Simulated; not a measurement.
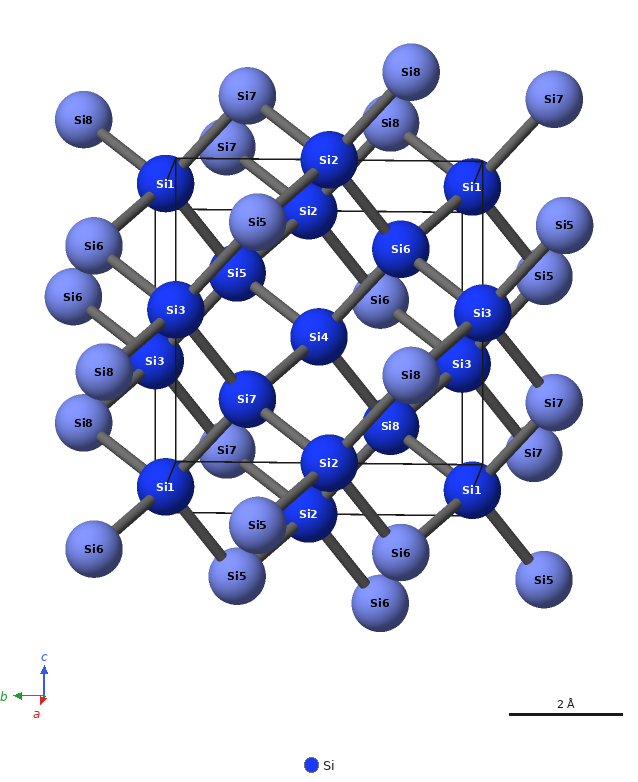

Figure 1. The structure (ball-and-stick view of the cell of the calculation, seen at an oblique angle; neighbours outside the cell are drawn fainter; atoms are numbered from 1 in the order of the input). Near neighbours in the crystal (not all of them lie inside the picture): Si has 4 Si at 2.36 Å.

**Single-point calculation, with input and output: Si**

- system: Si (8 atoms in the cell)
- method: DFT r2SCAN, scalar-relativistic, plane waves, PAW, no spin polarisation

The structure derives from an entry of the Crystallography Open Database. It belongs to a series of runs on one base structure; here: the relaxed cell repeated 4 times. Figures and captions count atoms from 1; the log counts them from 0 in places.

## Input
```yaml
crystal:
  lattice:
    - [5.4442106829, 0.0, 0.0]
    - [0.0, -5.4442106829, 0.0]
    - [0.0, 0.0, -5.4442106829]
  atoms:
    - { symbol: Si, position: [0.5, 0.0, 0.0] }
    - { symbol: Si, position: [0.0, 0.5, 0.0] }
    - { symbol: Si, position: [0.0, 0.0, 0.5] }
    - { symbol: Si, position: [0.5, 0.5, 0.5] }
    - { symbol: Si, position: [0.75, 0.75, 0.75] }
    - { symbol: Si, position: [0.25, 0.25, 0.75] }
    - { symbol: Si, position: [0.25, 0.75, 0.25] }
    - { symbol: Si, position: [0.75, 0.25, 0.25] }
basis:
  ecutwfc: 500
kpoints:
  mp_grid: { grid: [6, 6, 6] }
hamiltonian:
  xc: r2scan
scf:
  occupations: { method: gaussian, width: 0.05 }
output:
  forces: true
  stress: true
  eigenvalues: true
  write_density: true
  write_potential: true
  elf: true
  volumetric_format: npy
```

Run on 1 thread of Intel Xeon @ 2.50GHz (Skylake/Cascade Lake), 189 GiB of memory available, shared host.

Launched with:
```bash
dft run input.yaml --threads 1 --pin off --max-ram 2560MiB --backend cpu --events-out ev --progress --plain --runs-dir out
```

## What the program printed
```
Engine: dft, x86_64-unknown-linux-gnu
Pseudopotentials: kind: paw
Pseudopotential: Si, paw, valence charge 4, recommended cutoff 500 eV (meta_gga), Si.paw
Functional definition: r2SCAN
  parameter k0 = 0.174
  parameter k1 = 0.065
  parameter a1 = 4.9479
  exchange = r2scan_x(k0 = k0, k1 = k1, a1 = a1)
  correlation = r2scan_c
Crystal: 8 atoms, lattice volume = 161.363 Å³
Basis set: ecut = 500 eV, 4067 PW (Γ), exchange–correlation on 160×160×160 points (64 copies of the dense FFT grid, shifted against one another)
Bands: 24, of which v1, the nominal top of the filled ones, is band 16 counted from 1 (15 counted from 0)
Symmetry: 192 space group operations
Space group: Fd-3m (ITA 227), of the structure as read, at distance tolerance 5.4e-5 Å
k-points: 20 of 216
Non-local potential: Si, projectors of the file, l = 0: 2, l = 1: 2, l = 2: 2
PAW form: soft (Blöchl's): semilocal exchange-correlation on the pseudo side does not see the compensation charge
PAW frozen core: Si, regenerated for the run's functional (the file was generated under x = pbe(κ = 0.804, μ = 0.2195149727645171), c = pbe(β = 0.06672455060314922))
PAW one-centre angular grid: Si, 302 points (default); XC on 160 Gauss nodes
Initial density: superposition of atomic densities (neutral atoms: chi_scale 0, normalization atom), corrected by the library's trained network
Initial wavefunctions: pseudopotential atomic-orbital guess
Functional: x = r2scan, c = r2scan; τ floored in thin density (d = 2e-4 eV/Å³)
SCF iter   1: F=—  HF=-5112.472994 eV  |F-HF|=—  |Δ(HF+E_count)|=         —  Δρ=3.13e-3  dr2=1.23e-2  dr2_τ=4.87e-2  ethr=1.77e-3  ⟨swp⟩=7.2  Hψ=2716  notcnv=0
preconditioner: auto → Resta (q_TF=auto, 2.083 Å⁻¹)  ε∞=4.9  [insulator: Δε(μ)=0.737 eV  Ē_g=8.406 eV  σ=0.050 eV  W_gap=1.00  n_scr=26 (ndim 8)  ℏωp=16.5 eV  f_vac=0.000  D(μ)=0.00/eV (n_scr^D=0)  ε∞_Penn≈4.9]
SCF iter   2: F=—  HF=-5112.533957 eV  |F-HF|=—  |Δ(HF+E_count)|=   6.10e-2  Δρ=2.12e-3  dr2=5.59e-3  dr2_τ=2.12e-5  ethr=3.85e-5  ⟨swp⟩=2.0  Hψ=1060  notcnv=0  defer=60
SCF iter   3: F=—  HF=-5112.532821 eV  |F-HF|=—  |Δ(HF+E_count)|=   1.14e-3  Δρ=3.89e-4  dr2=1.77e-4  dr2_τ=7.13e-6  ethr=1.75e-5  ⟨swp⟩=2.0  Hψ=741  notcnv=0  defer=60
SCF iter   4: F=—  HF=-5112.532916 eV  |F-HF|=—  |Δ(HF+E_count)|=   9.51e-5  Δρ=6.25e-5  dr2=2.40e-6  dr2_τ=6.77e-8  ethr=5.54e-7  ⟨swp⟩=2.6  Hψ=777  notcnv=0  defer=60
SCF iter   5: F=—  HF=-5112.532929 eV  |F-HF|=—  |Δ(HF+E_count)|=   1.29e-5  Δρ=1.38e-5  dr2=1.75e-7  dr2_τ=3.62e-9  ethr=7.50e-9  ⟨swp⟩=2.0  Hψ=734  notcnv=0  defer=60
SCF iter   6: F=-5112.532929 eV  HF=-5112.532929 eV  |F-HF|=5.19e-9  |Δ(HF+E_count)|=   1.94e-7  Δρ=2.01e-6  dr2=5.05e-9  dr2_τ=1.16e-10  ethr=3.13e-10  ⟨swp⟩=12.7  Hψ=3280  notcnv=0
SCF 1 converged in 6 iterations: F = -5112.532929 eV  dr2 = 5.05e-9
  greatest PAW one-centre occupation: 0.643 electrons in one spin orbital (limit 2), on the Si atom at site 7 (counted from 0), in its partial waves of l = 0
SCF converged after 6 iterations
Free energy (F): -5112.532929 eV
Harris-Foulkes:  -5112.532929 eV  (|F-HF|=5.19e-9)
Internal energy: -5112.532929 eV  (E = F + TS)
E sigma→0 (E₀):  -5112.532929 eV
Fermi energy:    6.460290 eV
--- Per-component energies (eV) ---
  E_band       = 25.662773
  E_kinetic    = 323.211096
  E_local      = -215.122869  (includes V_loc(G=0)·N_el)
  E_nonlocal   = 199.993030
  E_hartree    = 59.943562
  E_xc         = -412.038614
  E_vxc        = -397.936939  (∫ρ·V_xc dr)
  E_paw        = -4156.049008  (= ΣΔE_a)
  E_vpaw       = -19.938711  (= ΣTr[D̂ρ^β])
  E_aug_tail   = 0.000034  (compensation charges beyond the density's cutoff)
  E_vtau       = 15.569372  (kinetic-family band-sum trace: ∫τ·v_τ [+ j·A + Jᵃ·Aᵃ] dr)
  E_ewald      = -911.858696
  E_core_change = -0.611464  (= ΣΔE_core)
  E_smearing   = -0.000000  (= −TS)
  E_closure    = -0.000000  (closes the sum)
  Σ components = -5112.532929   (vs F -5112.532929, Δ=0.00e0)
--- Forces (eV/Å), atoms counted from 1 ---
  atom   1  Si    -0.00000000    -0.00000000    -0.00000000
  atom   2  Si    -0.00000000     0.00000000     0.00000000
  atom   3  Si    -0.00000000     0.00000000     0.00000000
  atom   4  Si     0.00000000    -0.00000000    -0.00000000
  atom   5  Si    -0.00000000    -0.00000000    -0.00000000
  atom   6  Si    -0.00000000    -0.00000000     0.00000000
  atom   7  Si     0.00000000     0.00000000    -0.00000000
  atom   8  Si    -0.00000000    -0.00000000    -0.00000000
  max |Σ_I F_I| component: 3.47e-17 eV/Å
--- Stress (GPa, compression-positive) ---
        0.001483      -0.000000       0.000000
        0.000000       0.001483      -0.000000
        0.000000       0.000000       0.001483
  P = ⅓ Tr σ = 0.0015 GPa (0.015 kbar)
--- Band table (eV; the first three rows and the last of 20) ---
  k-point 0: bands = ["-6.4070", "-2.0652", "-2.0652", "-2.0652", "-2.0652", "-2.0652", "-2.0652", "3.0797", "3.0797", "3.0797", "3.0797", "3.0797", "3.0797", "6.0761", "6.0761", "6.0761", "6.9960", "6.9960", "6.9960", "6.9960", "6.9960", "6.9960", "8.8155", "8.8155"]
  k-point 1: bands = ["-6.2799", "-3.3349", "-2.0259", "-2.0259", "-2.0259", "-2.0259", "-0.6424", "2.7766", "2.7766", "2.7766", "2.7766", "3.1949", "3.1949", "5.3862", "5.6263", "5.6263", "6.8467", "7.4821", "7.6212", "7.6212", "7.6212", "7.6212", "8.5498", "9.4251"]
  k-point 2: bands = ["-5.9004", "-4.4136", "-1.9419", "-1.9419", "-1.9419", "-1.9419", "0.8834", "2.2873", "2.2873", "2.2873", "2.2873", "3.5370", "3.5370", "4.0018", "4.8252", "4.8252", "6.9980", "7.9743", "8.3287", "9.0930", "9.0930", "9.0930", "9.0930", "10.6978"]
  k-point 19: bands = ["-3.9731", "-3.9731", "-3.9731", "-3.9731", "-1.1634", "-1.1634", "-1.1634", "-1.1634", "4.8075", "4.8075", "4.8075", "4.8075", "4.8075", "4.8075", "4.8075", "4.8075", "7.9198", "7.9198", "7.9198", "7.9198", "9.6504", "9.6504", "9.6504", "9.6504"]
```

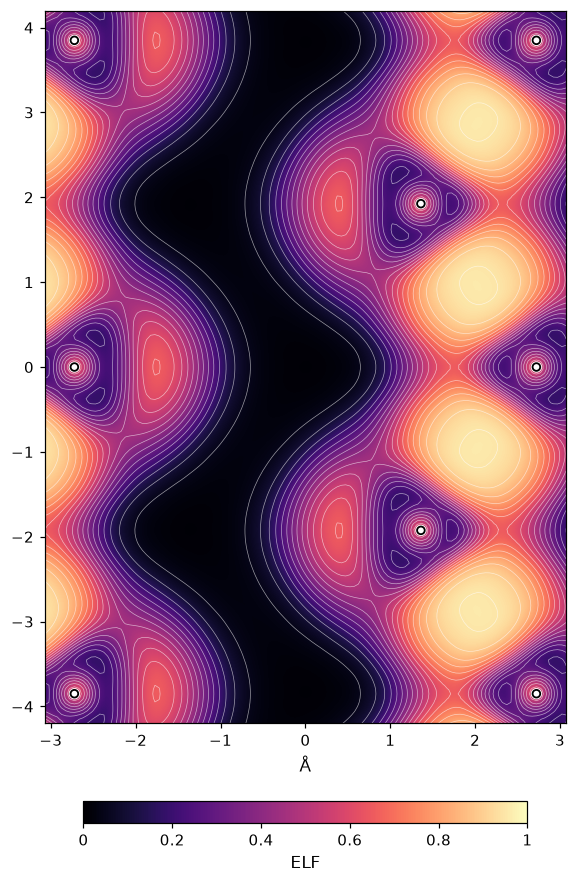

Figure 2. Electron localisation function on the (101) plane of the conventional cell. Circles mark the nuclei in the plane (Si). Si–Si (2.36 Å): the ELF peaks at about 0.95 between the atoms (a shared electron pair). In a PAW calculation such maps are meaningful between the atoms, not at the nuclei.

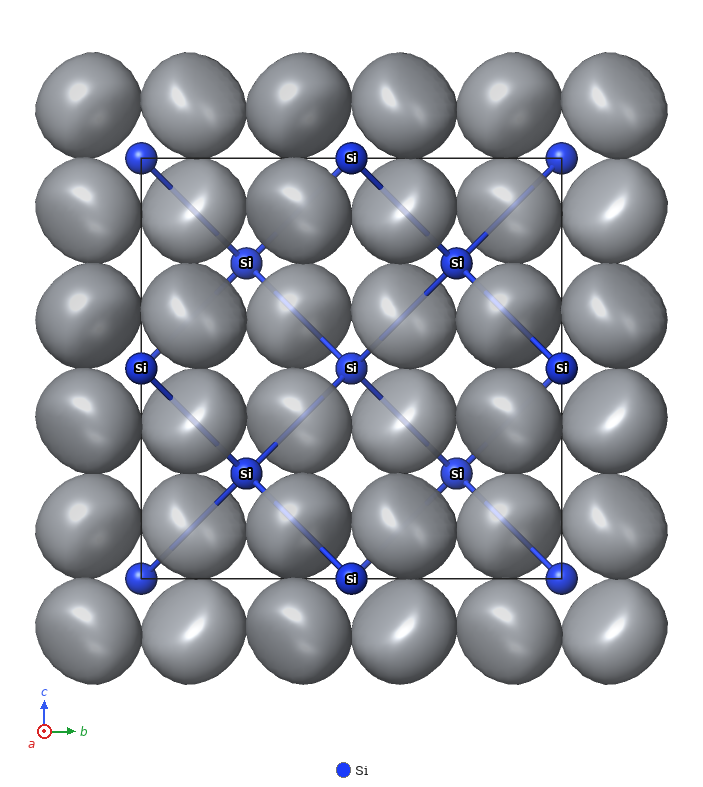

Figure 3. Isosurface of the ELF at 0.8 (grey), seen along the a axis. Only the valence region is drawn (cores and ρ < 0.01 e/Å³ removed). Sticks mark near contacts. The outline is the cell set on symmetry axes. Values along the shortest contacts:

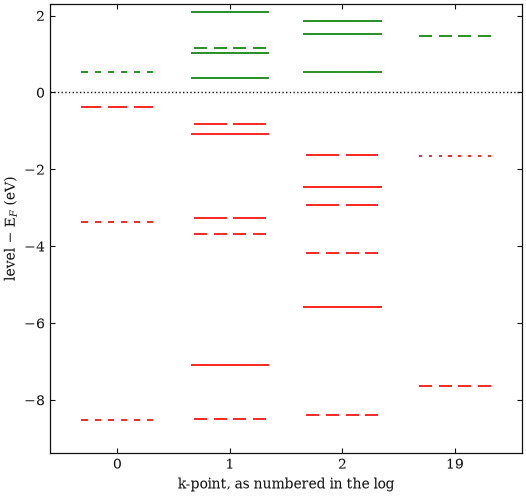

Figure 4. Kohn–Sham levels near the Fermi level (dotted) at the few k-points that the log prints; levels within 0.02 eV of each other stand side by side. Among these points the highest filled and lowest empty levels are 0.77 eV apart, which is the gap on the mesh.

## Key numbers

```json
{"quantity": "outcome", "value": "converged"}
{"quantity": "space group (tolerance 0.01 Å)", "value": "Fd-3m (227)"}
{"quantity": "electrons treated", "value": "32"}
{"quantity": "free energy", "value": "−5112.5329 eV"}
{"quantity": "Fermi energy", "value": "6.460 eV"}
{"quantity": "gap on the k-point mesh", "value": "0.77 eV"}
{"quantity": "pressure", "value": "0.00 GPa"}
{"quantity": "largest force (length of the vector)", "value": "under 0.001 eV/Å"}
{"quantity": "wall time", "value": "26 s"}
{"quantity": "peak memory", "value": "0.67 GiB"}
```
